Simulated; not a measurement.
# Single-point calculation, with input and output: In9Sb10H26 (charge +1)

- system: In9Sb10H26 (In9Sb10 wurtzite ring sphere), charge +1
- method: RKS PBE0-D4/def2-SVP

The geometry comes from this level: r2SCAN-D4/def2-SVP.

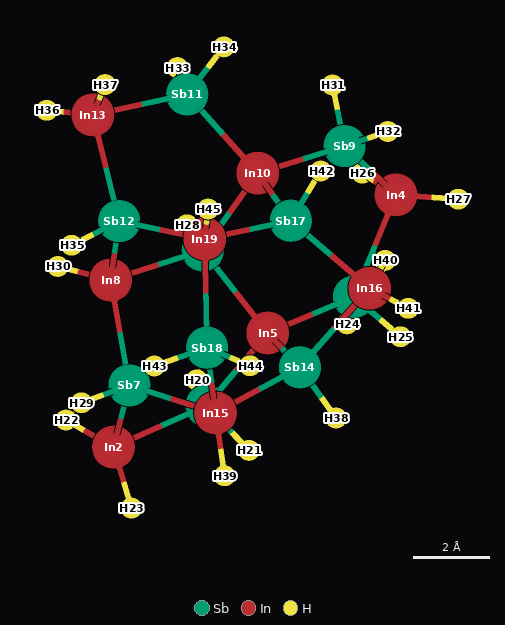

Fig. 1: The structure as given in the input (ball-and-stick view, seen at a tilt; atoms are numbered from 1 in the order of the input). Sticks mark near contacts.

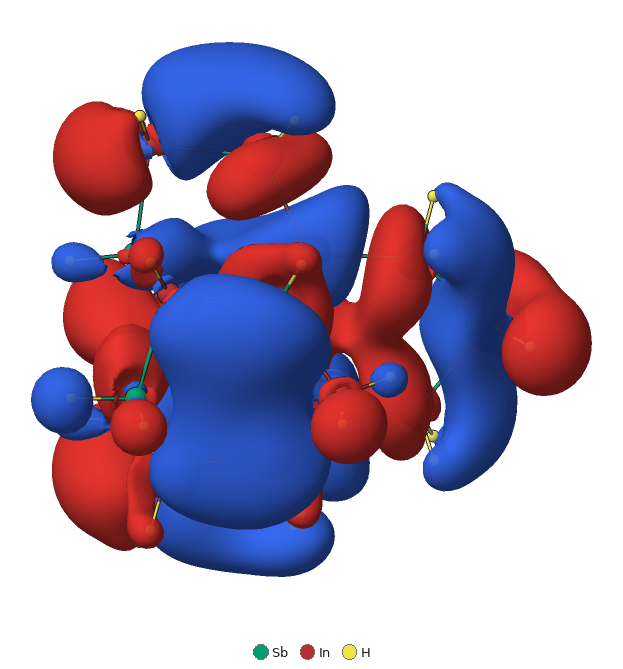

Fig. 2: One frontier orbital at ±0.02 Å⁻³ᐟ² (blue and red are the two phases), seen at a tilt. The LUMO, at −4.68 eV. It is spread over the whole molecule.

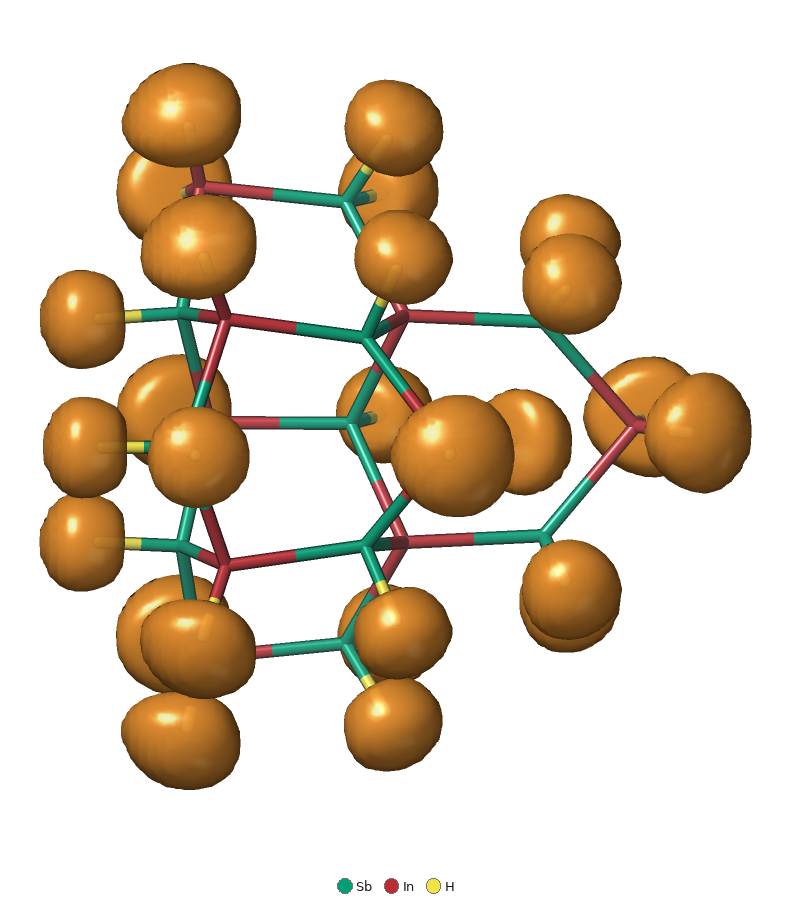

Fig. 3: Isosurface of the electron localisation function at 0.85 (orange), seen face on. Only the valence region is drawn (cores and ρ < 0.01 e/Å³ removed). The ELF exceeds this value in 26 regions around hydrogen nuclei. Along the contacts the grid gives the following. In–Sb (2.81 Å): the ELF peaks at about 0.70 between the atoms. Sb–H (1.70 Å): the ELF climbs to about 1 towards the hydrogen, as it does in any bond to H.

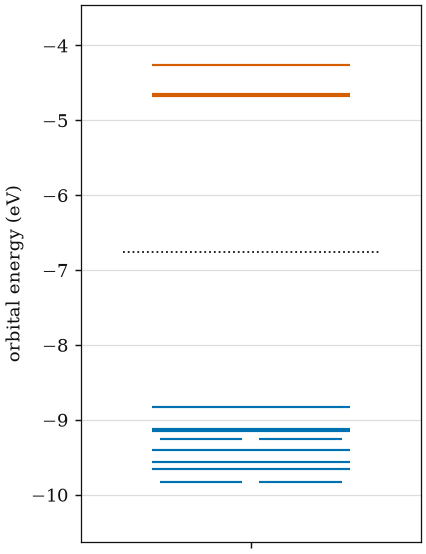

Fig. 4: Orbital energies near the frontier; the dotted line parts filled from empty levels, and levels within 0.02 eV of each other stand side by side. Highest filled −8.83 eV, lowest empty −4.68 eV, 4.15 eV apart.

The input that produced these results follows, with the program's output.

Input file
```yaml
crystal:
  periodic: [false, false, false]
  atoms:
    - {symbol: Sb, position_ang: [0.706034, -4.817874, -0.081753]}
    - {symbol: In, position_ang: [0.760084, -5.138912, 2.879582]}
    - {symbol: Sb, position_ang: [0.653930, -2.154766, -4.107706]}
    - {symbol: In, position_ang: [-0.883160, -0.510527, -5.991116]}
    - {symbol: In, position_ang: [0.765522, -2.242564, -1.259323]}
    - {symbol: Sb, position_ang: [-1.451588, -0.838434, -0.188000]}
    - {symbol: Sb, position_ang: [0.848008, -2.268397, 3.281202]}
    - {symbol: In, position_ang: [-1.581220, -0.912561, 2.698232]}
    - {symbol: Sb, position_ang: [-1.533691, 1.644305, -4.108284]}
    - {symbol: In, position_ang: [-1.557960, 1.783701, -1.260023]}
    - {symbol: Sb, position_ang: [-3.817951, 3.020050, -0.083517]}
    - {symbol: Sb, position_ang: [-1.539339, 1.869269, 3.280128]}
    - {symbol: In, position_ang: [-4.069182, 3.228214, 2.877868]}
    - {symbol: Sb, position_ang: [2.979575, -0.742778, -0.404373]}
    - {symbol: In, position_ang: [3.253529, -1.042291, 2.429799]}
    - {symbol: In, position_ang: [2.820640, 1.626183, -2.065156]}
    - {symbol: Sb, position_ang: [0.848765, 2.949204, -0.404654]}
    - {symbol: Sb, position_ang: [2.900844, 1.673543, 3.284442]}
    - {symbol: In, position_ang: [0.726365, 3.338339, 2.429128]}
    - {symbol: H, position_ang: [-0.598430, -5.589910, -0.853118]}
    - {symbol: H, position_ang: [1.930697, -5.660594, -0.907511]}
    - {symbol: H, position_ang: [-0.830490, -5.680109, 3.215953]}
    - {symbol: H, position_ang: [2.333739, -5.762762, 3.147116]}
    - {symbol: H, position_ang: [0.396537, -3.782528, -4.540028]}
    - {symbol: H, position_ang: [2.301259, -2.124319, -4.528825]}
    - {symbol: H, position_ang: [-2.362761, -1.362256, -6.123078]}
    - {symbol: H, position_ang: [0.278632, 0.158824, -7.052026]}
    - {symbol: H, position_ang: [-2.824912, -1.630357, -0.812911]}
    - {symbol: H, position_ang: [0.970834, -2.084348, 4.972221]}
    - {symbol: H, position_ang: [-3.001610, -1.731629, 3.235636]}
    - {symbol: H, position_ang: [-3.068004, 2.243313, -4.543522]}
    - {symbol: H, position_ang: [-0.675712, 3.051652, -4.526358]}
    - {symbol: H, position_ang: [-5.138375, 2.276061, -0.855265]}
    - {symbol: H, position_ang: [-3.935866, 4.501984, -0.909267]}
    - {symbol: H, position_ang: [-1.319626, 1.884273, 4.971275]}
    - {symbol: H, position_ang: [-5.332990, 2.121151, 3.214407]}
    - {symbol: H, position_ang: [-3.823337, 4.903179, 3.144769]}
    - {symbol: H, position_ang: [4.244631, -1.698218, -1.029448]}
    - {symbol: H, position_ang: [4.752787, -1.736515, 2.912600]}
    - {symbol: H, position_ang: [1.832291, 1.055941, -3.384793]}
    - {symbol: H, position_ang: [4.303380, 2.482618, -2.087688]}
    - {symbol: H, position_ang: [0.655045, 4.522491, -1.030156]}
    - {symbol: H, position_ang: [2.884120, 1.664013, 4.984564]}
    - {symbol: H, position_ang: [4.365972, 2.518881, 3.107275]}
    - {symbol: H, position_ang: [0.875382, 4.983960, 2.911201]}
basis:
  gaussian: {orbitals: def2-SVP, fitting: {mean_field: def2-universal-jkfit}, initial_orbitals: start.molden}
total_charge: 1
hamiltonian: {xc: pbe0, dispersion: d4}
scf: {omitted_lower_state_checks: [starts]}
output: {orbitals: {seedname: orbitals}}
```

Command:
```bash
dft run in.yaml --threads 4 --pin off --events-out ev --progress --plain --max-ram 41984MiB --backend cuda --devices 0, --max-vram 37GiB
```

What the program printed
```
Functional definition: PBE0
  name "PBE0"
  cite "Adamo & Barone, J. Chem. Phys. 110, 6158 (1999) doi:10.1063/1.478522"
  cite "Perdew, Burke & Ernzerhof, Phys. Rev. Lett. 77, 3865 (1996) doi:10.1103/PhysRevLett.77.3865"
  parent pbe
  parameter a = 0.25
  parameter kappa = 0.804
  parameter beta = 0.06672455060314922
  exchange = (1 - a)*pbe_x(kappa = kappa, mu = beta*pi^2/3) + a*exact_x
  correlation = pbe_c(beta = beta)
these checks for a lower state are left out or cut short: starts
4610 factors; integrals over basis functions are off by at most 3.5e-1 eV
mean field evaluation 1: about -112368.0376 eV, gradient 9.7e0 eV
mean field evaluation 2: about -112368.2881 eV, gradient 2.5e-1 eV
mean field evaluation 4: about -112368.2961 eV, gradient 5.2e-4 eV
mean field -112368.29607095 eV, -4129.4587146406 hartree, gradient 7.1e-6 eV, S^2 0.000000; 0 other end points of the search recorded, 0 dependent functions left out
reference -112368.29618035 eV, -4129.4587186611 hartree; 222, 222 occupied and 402, 402 virtual orbitals, 4610 factors
Total energy: -112371.44830136 eV, -4129.5745569715 hartree
Checks for a lower state left out: starts
```

Summary

```tsv
quantity	value
outcome	converged
total energy	−112371.4483 eV
mean-field energy	−112368.2962 eV
dispersion energy	−3.1521 eV
SCF solution under orbital rotations	stable
HOMO	−8.83 eV
LUMO	−4.68 eV
hardware	4 CPU threads and a GPU, shared host
wall time	5.5 s (CPU time 9.6 s)
peak memory	1.2 GiB
```

Hardware: one NVIDIA H100 GPU, with 4 threads of AMD EPYC 7R13. The machine and GPU were shared, and the program was a development build.
